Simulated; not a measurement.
# How many bands does the GW gap of AlAs (F-43m) need?

How do accuracy and time trade against each other in G0W0 on AlAs (F-43m)?

Program: an electronic-structure code. Level of theory: G0W0 on PBE, plane waves, PAW; PAW set soft_1. Results are calculated unless marked as measured.

## Step 1: Starting point

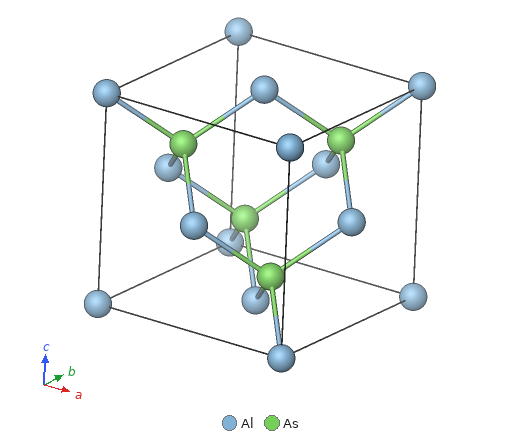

The starting structure, seen from a free direction (aluminium light blue, arsenic green). This picture shows the conventional cell, with its axes. Bonds to atoms that aren't drawn are left out. Some periodic images of atoms are drawn too.

The cell and positions come from the Crystallography Open Database and are kept as given unless a step says otherwise.

## Step 2: 47 empty bands, screening to 60 eV

Now the one-shot GW correction: screening in the RPA, then the self-energy of the levels asked for. This step takes PAW set soft_1 files.

Contents of input.yaml:

```yaml
crystal:
  lattice:
    - [0.0, 2.8304, 2.8304]
    - [2.8304, 0.0, 2.8304]
    - [2.8304, 2.8304, 0.0]
  atoms:
    - { symbol: Al, position: [0.0, 0.0, 0.0] }
    - { symbol: As, position: [0.25, 0.25, 0.25] }
kpoints:
  mp_grid: { grid: [6, 6, 6] }
hamiltonian:
  xc: pbe
  pseudopotentials: { kind: paw, paw: { folder: soft_1 } }
scf:
  occupations: { method: fixed }
gw:
  n_empty_bands: 47
  ecut_chi: 60
  qp_bands: [v2, c2]
  qp_kpoints: band_edges
  screening: { model: contour_deformation }
```

Run with:

```sh
$ dft run input.yaml --threads 3 --pin off --max-ram 92160MiB --backend cuda --events-out ev --progress --plain --runs-dir out --devices 1 --max-vram 13GiB
```

Numbers of over 12 decimals in the logs are rounded to 6 here.

Output:

```text
GPUs: using 1 of 1 available (devices: 1).
Engine: dft, x86_64-unknown-linux-gnu
Pseudopotentials: kind: paw
Pseudopotential: Al, paw, valence charge 3, recommended cutoff 420 eV (normal), soft_1/Al.paw
Pseudopotential: As, paw, valence charge 15, recommended cutoff 420 eV (normal), soft_1/As.paw
Functional definition: PBE
  parameter kappa = 0.804
  parameter beta = 0.066725
  exchange = pbe_x(kappa = kappa, mu = beta*pi^2/3)
  correlation = pbe_c(beta = beta)
device memory: the entry about to start is reckoned to put 0.5 GiB on a device that reports 44.8 GiB free (of which the cap on the GPU budget leaves the run 13.0 GiB)
GPU FFT provider: cuFFT
GPU libraries: cuBLAS 13.8.2, cuFFT 12.4.0, cuSOLVER 12.3.4
Crystal: 2 atoms, lattice volume = 45.350 Å³
Basis set: ecut = 420 eV, 893 PW (Γ)
Bands: 13, of which v1, the nominal top of the filled ones, is band 9 counted from 1 (8 counted from 0)
Symmetry: 24 space group operations
Space group: F-43m (ITA 216), of the structure as read, at distance tolerance 3.6e-5 Å
k-points: 16 of 216 (time reversal used)
Non-local potential: Al, projectors of the file, l = 0: 2, l = 1: 2, l = 2: 1
Non-local potential: As, projectors of the file, l = 0: 2, l = 1: 2, l = 2: 3, l = 3: 1
PAW form: soft (Blöchl's): semilocal exchange-correlation on the pseudo side does not see the compensation charge
PAW one-centre angular grid: Al, 110 points (default); XC on 64 Gauss nodes
PAW one-centre angular grid: As, 590 points (default); XC on 64 Gauss nodes
Initial density: superposition of atomic densities (chi_scale 0.1, normalization cell, long waves kept (reshape's long-wave potential 0.00 eV rms))
Initial wavefunctions: pseudopotential atomic-orbital guess
GPU buffer pool allocated for 19683 grid points (all kernels)
GPU transforms: local potential and band sums: pruned to the plane-wave sphere, on 25×27×27
Functional: x = pbe(κ = 0.804, μ = 0.219515), c = pbe(β = 0.066725)
SCF iter   1: F=—  HF=-5394.730708 eV  |F-HF|=—  |Δ(HF+E_count)|=         —  Δρ=3.67e-2  dr2=6.87e-1  ethr=3.10e-3  ⟨swp⟩=4.0  Hψ=1075  notcnv=0  defer=24
preconditioner: auto → none  [insulator: Δε(μ)=1.808 eV  Ē_g=10.100 eV  n_scr=14 (ndim 8)  ℏωp=15.6 eV  f_vac=0.000  ε∞_Penn≈3.4]
SCF iter   2: F=—  HF=-5394.611257 eV  |F-HF|=—  |Δ(HF+E_count)|=   1.19e-1  Δρ=1.68e-2  dr2=9.56e-2  ethr=3.10e-3  ⟨swp⟩=2.1  Hψ=382  notcnv=0  defer=25
SCF iter   3: F=—  HF=-5394.602256 eV  |F-HF|=—  |Δ(HF+E_count)|=   9.00e-3  Δρ=4.20e-3  dr2=9.15e-3  ethr=5.31e-4  ⟨swp⟩=3.0  Hψ=390  notcnv=0  defer=26
SCF iter   4: F=—  HF=-5394.599574 eV  |F-HF|=—  |Δ(HF+E_count)|=   2.68e-3  Δρ=8.35e-4  dr2=1.65e-4  ethr=5.08e-5  ⟨swp⟩=2.0  Hψ=389  notcnv=0  defer=27
SCF iter   5: F=—  HF=-5394.599623 eV  |F-HF|=—  |Δ(HF+E_count)|=   4.94e-5  Δρ=1.97e-4  dr2=6.97e-6  ethr=9.18e-7  ⟨swp⟩=2.2  Hψ=291  notcnv=0  defer=27
SCF iter   6: F=—  HF=-5394.599630 eV  |F-HF|=—  |Δ(HF+E_count)|=   6.57e-6  Δρ=2.27e-5  dr2=1.22e-7  ethr=3.87e-8  ⟨swp⟩=2.2  Hψ=259  notcnv=0
SCF iter   7: F=-5394.599630 eV  HF=-5394.599630 eV  |F-HF|=4.75e-10  |Δ(HF+E_count)|=   1.85e-7  Δρ=1.63e-6  dr2=1.32e-9  ethr=5.56e-10  ⟨swp⟩=4.6  Hψ=893  notcnv=0
SCF 1 converged in 7 iterations: F = -5394.599630 eV  dr2 = 1.32e-9
  greatest PAW one-centre occupation: 0.999 electrons in one spin orbital (limit 2), on the As atom at site 1 (counted from 0), in its partial waves of l = 2
device memory: the entry about to start is reckoned to put 0.5 GiB on a device that reports 42.5 GiB free (of which the cap on the GPU budget leaves the run 13.0 GiB)
NSCF: frozen V_eff on 16 k-points, pencils in batches of 32, up to order 52
the band table was solved once the SCF had ended and its energy, with any forces and stress, was formed, with the checks that follow a solve (1291 applications of the Hamiltonian). They found nothing against the state; the energy, forces and stress were not computed again (output.eigenvalues in the input reference)
device memory: the entry about to start is reckoned to put 1.3 GiB on a device that reports 42.5 GiB free (of which the cap on the GPU budget leaves the run 13.0 GiB)
NSCF: frozen V_eff on 16 k-points
G₀W₀ screening: q 1/16
[... further progress lines ...]
device memory: the entry about to start is reckoned to put 0.3 GiB on a device that reports 37.0 GiB free (of which the cap on the GPU budget leaves the run 13.0 GiB)
NSCF: frozen V_eff on 1 k-points
device memory: the entry about to start is reckoned to put 0.3 GiB on a device that reports 37.0 GiB free (of which the cap on the GPU budget leaves the run 13.0 GiB)
NSCF: frozen V_eff on 1 k-points
SCF converged after 7 iterations
Free energy (F): -5394.599630 eV
Harris-Foulkes:  -5394.599630 eV  (|F-HF|=4.75e-10)
Internal energy: -5394.599630 eV  (E = F + TS)
E sigma→0 (E₀):  -5394.599630 eV
Fermi energy:    6.114961 eV
--- Per-component energies (eV) ---
  E_band       = -270.862651
  E_kinetic    = 121.029889
  E_local      = -2380.035470  (includes V_loc(G=0)·N_el)
  E_nonlocal   = -383.160172
  E_hartree    = 1295.267474
  E_xc         = -108.382181
  E_vxc        = -103.297438  (∫ρ·V_xc dr)
  E_paw        = -2482.983106  (= ΣΔE_a)
  E_vpaw       = -115.932888  (= ΣTr[D̂ρ^β])
  E_aug_tail   = -0.000005  (compensation charges beyond the density's cutoff)
  E_ewald      = -1456.336059
  E_smearing   = -0.000000  (= −TS)
  E_closure    = 0.000000  (closes the sum)
  Σ components = -5394.599630   (vs F -5394.599630, Δ=0.00e0)
--- Band table (eV; the first three rows and the last of 16) ---
  k-point 0: bands = [... 5 lower, -5.7466, 6.1150, 6.1150, 6.1150, 8.1705, 10.4150, 10.4150, 10.4150]
  k-point 1: bands = [... 5 lower, -5.4790, 4.0229, 5.8533, 5.8533, 8.9453, 10.8499, 10.8499, 11.3152]
  k-point 2: bands = [... 5 lower, -4.8022, 1.6315, 5.4545, 5.4545, 8.4900, 10.9857, 10.9857, 13.6177]
  k-point 15: bands = [... 5 lower, -3.7596, 0.9326, 3.1876, 3.4353, 9.2899, 10.2371, 13.2428, 13.9531]
--- G₀W₀: contour deformation, 6 samples at zero and on the imaginary axis and 2 off it, 216 q-points, 47 empty bands' worth ---
  eigenvalues of the whole cell's RPA ε∞ on this k-mesh (on a slab, of 1 + 4πα/V) = 10.1269, 10.1269, 10.1269; static W/v taken at q = 0 is 0.098747
  gw.qp_kpoints: band_edges: 9 of 16 stored k-points solved, in 1 pass; an edge of the gap read off the rows below is read off those points alone
    valence top: of the k-points left out ik 7 came nearest to being solved in a further pass, in band 9 (counted from 1, as in the quasiparticle table): it holds the edge there only if its correction is more favourable than any solved in that band by at least 0.877 eV; those differ by 0.188 eV
    conduction bottom: of the k-points left out ik 10 came nearest to being solved in a further pass, in band 10 (counted from 1, as in the quasiparticle table): it holds the edge there only if its correction is more favourable than any solved in that band by at least 0.657 eV; those differ by 0.518 eV
    ik  band        ε_KS         Σx   Σc(E_QP)       V_xc       Z   E_QP_lin       E_QP  E_QP is
     0     8      6.1150   -15.7604     1.5576   -13.9383  0.7728     5.8497     5.8504  root
     0     9      6.1150   -15.7604     1.5576   -13.9383  0.7728     5.8497     5.8504  root
     0    10      8.1705    -9.6608    -3.5559   -13.8774  0.7843     8.8361     8.8311  root
     0    11     10.4150    -6.6754    -4.1238   -11.2063  0.7650    10.8248    10.8220  root
     1     8      5.8533   -15.6525     1.6148   -13.7492  0.7705     5.5639     5.5649  root
     1     9      5.8533   -15.6525     1.6148   -13.7492  0.7705     5.5639     5.5649  root
     1    10      8.9453    -8.5108    -3.6988   -12.7489  0.7790     9.4883     9.4846  root
     1    11     10.8499    -6.6583    -4.2571   -11.3340  0.7588    11.2718    11.2686  root
     2     8      5.4545   -15.6494     1.7594   -13.5643  0.7664     5.1275     5.1288  root
     2     9      5.4545   -15.6494     1.7594   -13.5643  0.7664     5.1275     5.1288  root
     2    10      8.4900    -7.9961    -3.6069   -12.0607  0.7824     8.9502     8.9478  root
     2    11     10.9857    -6.0529    -4.2899   -10.7151  0.7604    11.3603    11.3579  root
     3     8      5.2935   -15.6829     1.8264   -13.5164  0.7647     4.9520     4.9535  root
     3     9      5.2935   -15.6829     1.8264   -13.5164  0.7647     4.9520     4.9535  root
     3    10      8.2631    -8.0262    -3.5438   -12.0144  0.7837     8.7097     8.7074  root
     3    11     10.8034    -5.7968    -4.2266   -10.3659  0.7642    11.1479    11.1459  root
     4     8      5.3349   -15.3612     1.7430   -13.2775  0.7656     4.9927     4.9942  root
     4     9      5.3349   -15.3612     1.7430   -13.2775  0.7656     4.9927     4.9942  root
     4    10      9.4119    -6.4471    -3.8513   -10.6193  0.7760     9.7343     9.7328  root
     4    11     10.0526    -9.0979    -3.8551   -13.5609  0.7708    10.6663    10.6604  root
     6     8      4.0099   -15.0874     2.1191   -12.5561  0.7497     3.5948     3.5978  root
     6     9      4.8566   -15.4625     1.9449   -13.1366  0.7601     4.4735     4.4755  root
     6    10      9.0879    -6.9116    -3.7340   -10.9966  0.7800     9.4406     9.4390  root
     6    11     10.9030    -6.7999    -4.1790   -11.3806  0.7620    11.3078    11.3048  root
[...]
9     8      4.3294   -15.3263     2.1357   -12.7638  0.7532     3.8996     3.9026  root
     9     9      4.3294   -15.3263     2.1357   -12.7638  0.7532     3.8996     3.9026  root
     9    10      8.1158    -5.9525    -3.5539    -9.7089  0.7858     8.3187     8.3182  root
     9    11      9.1214    -6.2697    -3.7332   -10.2911  0.7832     9.4107     9.4096  root
    12     8      3.9487   -15.3626     2.2928   -12.6169  0.7476     3.4921     3.4958  root
    12     9      3.9487   -15.3626     2.2928   -12.6169  0.7476     3.4921     3.4958  root
    12    10      7.5569    -5.5225    -3.4650    -9.1299  0.7898     7.6995     7.6992  root
    12    11      8.4168    -6.5275    -3.5251   -10.3137  0.7868     8.6787     8.6779  root
```

It took 20 s on 1 × NVIDIA H100 80GB HBM3 (shared by 6 runs) with 3 threads of AMD EPYC 7R13 (Zen 3), shared host; peak memory 0.99 GiB; 22 s of CPU time.

The column dr2 measures how far the density is from self-consistency, as an energy; F and HF (Harris–Foulkes) agree once it is small.

Numbers from this step:

| Quantity | Value |
| --- | --- |
| bands summed | 56 |
| RPA ε∞ on this mesh (eigenvalues) | 10.13, 10.13, 10.13 |
| plane waves in the screening matrix | 59 |
| q-points in the mesh | 216 |
| G0W0 gap on the mesh | 1.849 eV |
| k of the valence top | 0, 0, 0 |
| k of the conduction bottom | 0, -0.5, -0.5 |
| starting gap on the mesh | 1.442 eV |
| Z at the valence top | 0.7728 |
| Z at the conduction bottom | 0.7898 |
| least direct G0W0 gap on the computed points | 2.981 eV |

The gap on the mesh goes from 1.44 eV to 1.85 eV, a correction of +0.41 eV. Between the two edge states, bare exchange in place of the xc potential would open the gap by 5.43 eV, and correlation takes back 5.02 eV.

## Step 3: 135 empty bands, screening to 120 eV

Another rung: the empty bands reach about as high as the screening cutoff, so the two stay in balance.

Edit input.yaml of step 2 so:

```diff
@@ -16,4 +16,4 @@
 gw:
-  n_empty_bands: 47
-  ecut_chi: 60
+  n_empty_bands: 135
+  ecut_chi: 120
   qp_bands: [v2, c2]
```

Output:

```text
GPUs: using 1 of 1 available (devices: 1).
[...]
GPU FFT provider: cuFFT
GPU libraries: cuBLAS 13.8.2, cuFFT 12.4.0, cuSOLVER 12.3.4
Crystal: 2 atoms, lattice volume = 45.350 Å³
Basis set: ecut = 420 eV, 893 PW (Γ)
Bands: 13, of which v1, the nominal top of the filled ones, is band 9 counted from 1 (8 counted from 0)
Symmetry: 24 space group operations
[...]
k-points: 16 of 216 (time reversal used)
[...]
GPU buffer pool allocated for 19683 grid points (all kernels)
[...]
SCF iter   1: F=—  HF=-5394.730708 eV  |F-HF|=—  |Δ(HF+E_count)|=         —  Δρ=3.67e-2  dr2=6.87e-1  ethr=3.10e-3  ⟨swp⟩=4.0  Hψ=1075  notcnv=0  defer=24
[...]
SCF iter   7: F=-5394.599630 eV  HF=-5394.599630 eV  |F-HF|=4.75e-10  |Δ(HF+E_count)|=   1.85e-7  Δρ=1.63e-6  dr2=1.32e-9  ethr=5.56e-10  ⟨swp⟩=4.6  Hψ=893  notcnv=0
SCF 1 converged in 7 iterations: F = -5394.599630 eV  dr2 = 1.32e-9
[...]
NSCF: frozen V_eff on 16 k-points, pencils in batches of 32, up to order 52
[...]
NSCF: frozen V_eff on 16 k-points
G₀W₀ screening: q 1/16
[... further progress lines ...]
[...]
SCF converged after 7 iterations
Free energy (F): -5394.599630 eV
[...]
Internal energy: -5394.599630 eV  (E = F + TS)
E sigma→0 (E₀):  -5394.599630 eV
Fermi energy:    6.114961 eV
[...]
--- Band table (eV; the first three rows and the last of 16) ---
  k-point 0: bands = [... 5 lower, -5.7466, 6.1150, 6.1150, 6.1150, 8.1705, 10.4150, 10.4150, 10.4150]
  k-point 1: bands = [... 5 lower, -5.4790, 4.0229, 5.8533, 5.8533, 8.9453, 10.8499, 10.8499, 11.3152]
  k-point 2: bands = [... 5 lower, -4.8022, 1.6315, 5.4545, 5.4545, 8.4900, 10.9857, 10.9857, 13.6177]
  k-point 15: bands = [... 5 lower, -3.7596, 0.9326, 3.1876, 3.4353, 9.2899, 10.2371, 13.2428, 13.9531]
[...]
bands read: the sum over 144 bands ends inside a degenerate multiplet in 1 slot, whose members it reads at an even weight; the widest, k=1: bands 144 to 145 (counted from 1) at 1/2 each
[...]
0     8      6.1150   -15.7604     1.1855   -13.9383  0.7700     5.4737     5.4783  root
     0     9      6.1150   -15.7604     1.1855   -13.9383  0.7700     5.4737     5.4783  root
     0    10      8.1705    -9.6608    -3.8530   -13.8774  0.7831     8.5354     8.5340  root
     0    11     10.4150    -6.6754    -4.3157   -11.2063  0.7642    10.6309    10.6301  root
     1     8      5.8533   -15.6525     1.2580   -13.7492  0.7678     5.2031     5.2081  root
     1     9      5.8533   -15.6525     1.2580   -13.7492  0.7678     5.2031     5.2081  root
     1    10      8.9453    -8.5108    -3.9522   -12.7489  0.7779     9.2322     9.2312  root
     1    11     10.8499    -6.6583    -4.4595   -11.3340  0.7579    11.0669    11.0661  root
[...]
12     8      3.9487   -15.3626     2.0159   -12.6169  0.7458     3.2088     3.2190  root
    12     9      3.9487   -15.3626     2.0159   -12.6169  0.7458     3.2088     3.2190  root
    12    10      7.5569    -5.5225    -3.6077    -9.1299  0.7895     7.5566     7.5566  root
    12    11      8.4168    -6.5275    -3.6920   -10.3137  0.7861     8.5111     8.5109  root
```

Wall time 27 s (1 × NVIDIA H100 80GB HBM3 (shared by 6 runs) with 3 threads); peak memory 1.1 GiB.

Numbers from this step:

* bands summed: 144
* RPA ε∞ on this mesh (eigenvalues): 10.13, 10.13, 10.13
* plane waves in the screening matrix: 137
* q-points in the mesh: 216
* G0W0 gap on the mesh: 2.078 eV
* k of the valence top: 0, 0, 0
* k of the conduction bottom: 0, -0.5, -0.5
* starting gap on the mesh: 1.442 eV
* Z at the valence top: 0.7700
* Z at the conduction bottom: 0.7895
* least direct G0W0 gap on the computed points: 3.056 eV

Against the run with 6×6×6 mesh, 47 empty bands, screening to 60 eV, PAW set soft_1 files, the gap moves by +0.23 eV.

## Step 4: 291 empty bands, screening to 200 eV

Edit input.yaml of step 3 so:

```diff
@@ -16,4 +16,4 @@
 gw:
-  n_empty_bands: 135
-  ecut_chi: 120
+  n_empty_bands: 291
+  ecut_chi: 200.0
   qp_bands: [v2, c2]
```

Output:

```text
GPUs: using 1 of 1 available (devices: 1).
[...]
GPU FFT provider: cuFFT
GPU libraries: cuBLAS 13.8.2, cuFFT 12.4.0, cuSOLVER 12.3.4
Crystal: 2 atoms, lattice volume = 45.350 Å³
Basis set: ecut = 420 eV, 893 PW (Γ)
Bands: 13, of which v1, the nominal top of the filled ones, is band 9 counted from 1 (8 counted from 0)
Symmetry: 24 space group operations
[...]
k-points: 16 of 216 (time reversal used)
[...]
1    11     10.8499    -6.6583    -4.5212   -11.3340  0.7579    11.0049    11.0045  root
[...]
12     8      3.9487   -15.3626     1.9182   -12.6169  0.7457     3.1079     3.1212  root
    12     9      3.9487   -15.3626     1.9182   -12.6169  0.7457     3.1079     3.1212  root
    12    10      7.5569    -5.5225    -3.6571    -9.1299  0.7895     7.5072     7.5072  root
    12    11      8.4168    -6.5275    -3.7421   -10.3137  0.7860     8.4609     8.4609  root
[key lines of the parts left out:]
SCF converged after 7 iterations
Free energy (F): -5394.599630 eV
Fermi energy:    6.114961 eV
```

Run time: 33 s. Hardware: 1 × NVIDIA H100 80GB HBM3 (shared by 6 runs) with 3 threads; peak memory 1.4 GiB.

Numbers from this step:

- bands summed: 300
- RPA ε∞ on this mesh (eigenvalues): 10.13, 10.13, 10.13
- plane waves in the screening matrix: 283
- G0W0 gap on the mesh: 2.162 eV
- k of the valence top: 0, 0, 0
- k of the conduction bottom: 0, -0.5, -0.5
- starting gap on the mesh: 1.442 eV
- least direct G0W0 gap on the computed points: 3.040 eV

Against the run with 6×6×6 mesh, 135 empty bands, screening to 120 eV, PAW set soft_1 files, the gap moves by +0.08 eV.

## Step 5: Changing the k mesh: 4×4×4 mesh, 135 empty bands, screening to 120 eV, PAW set soft_1 files

A second mesh at equal bands and cutoff isolates the sampling error. Bands and cutoff differ from the step before, so it is read against an earlier run that matches them.

Edit input.yaml of step 4 so:

```diff
@@ -9,3 +9,3 @@
 kpoints:
-  mp_grid: { grid: [6, 6, 6] }
+  mp_grid: { grid: [4, 4, 4] }
 hamiltonian:
@@ -16,4 +16,4 @@
 gw:
-  n_empty_bands: 291
-  ecut_chi: 200.0
+  n_empty_bands: 135
+  ecut_chi: 120
   qp_bands: [v2, c2]
```

Output:

```text
GPUs: using 1 of 1 available (devices: 1).
[...]
GPU FFT provider: cuFFT
GPU libraries: cuBLAS 13.8.2, cuFFT 12.4.0, cuSOLVER 12.3.4
Crystal: 2 atoms, lattice volume = 45.350 Å³
Basis set: ecut = 420 eV, 893 PW (Γ)
Bands: 13, of which v1, the nominal top of the filled ones, is band 9 counted from 1 (8 counted from 0)
Symmetry: 24 space group operations
[...]
k-points: 8 of 64 (time reversal used)
[...]
1    11     11.0479    -6.3397    -4.5874   -11.1055  0.7552    11.2269    11.2263  root
[...]
6     8      3.9746   -15.4786     2.1410   -12.6101  0.7471     3.2366     3.2471  root
     6     9      3.9746   -15.4786     2.1410   -12.6101  0.7471     3.2366     3.2471  root
     6    10      7.5705    -5.3767    -3.7610    -9.1070  0.7883     7.5398     7.5398  root
     6    11      8.4336    -6.3917    -3.8344   -10.2951  0.7851     8.5026     8.5025  root
[key lines of the parts left out:]
SCF converged after 7 iterations
Free energy (F): -5394.495118 eV
Fermi energy:    6.149239 eV
```

Run time: 11 s. Hardware: 1 × NVIDIA H100 80GB HBM3 (shared by 6 runs) with 3 threads; peak memory 1 GiB.

This step gave:

```
bands summed                                 : 144
RPA ε∞ on this mesh (eigenvalues)            : 14.33, 14.33, 14.33
plane waves in the screening matrix          : 137
G0W0 gap on the mesh                         : 2.027 eV
k of the valence top                         : 0, 0, 0
k of the conduction bottom                   : 0, -0.5, -0.5
starting gap on the mesh                     : 1.421 eV
least direct G0W0 gap on the computed points : 3.044 eV
```

Against the run with 6×6×6 mesh, 135 empty bands, screening to 120 eV, PAW set soft_1 files, the gap moves by −0.05 eV, while the start moved by −0.02 eV.

[end of part 1 of 2]

[Paths, hosts, dates, memory and timing lines, banners, echoed tables and standing remarks are left out of the program output.]

[Logs are printed without paths, hosts, clocks, repeated set-up lines and the standing remarks that a program may print on its own settings, such as how far it seeks lower states.]

[Runs of the session that timed out or met a known fault of the program may be left out.]

[Cells called generated may have been cut or substituted from an entry of the Crystallography Open Database or the Materials Project.]

[Hosts, paths, dates, database ids (printed as entryN), source tags and the programs' standing remarks are cut or masked in the printed files.]
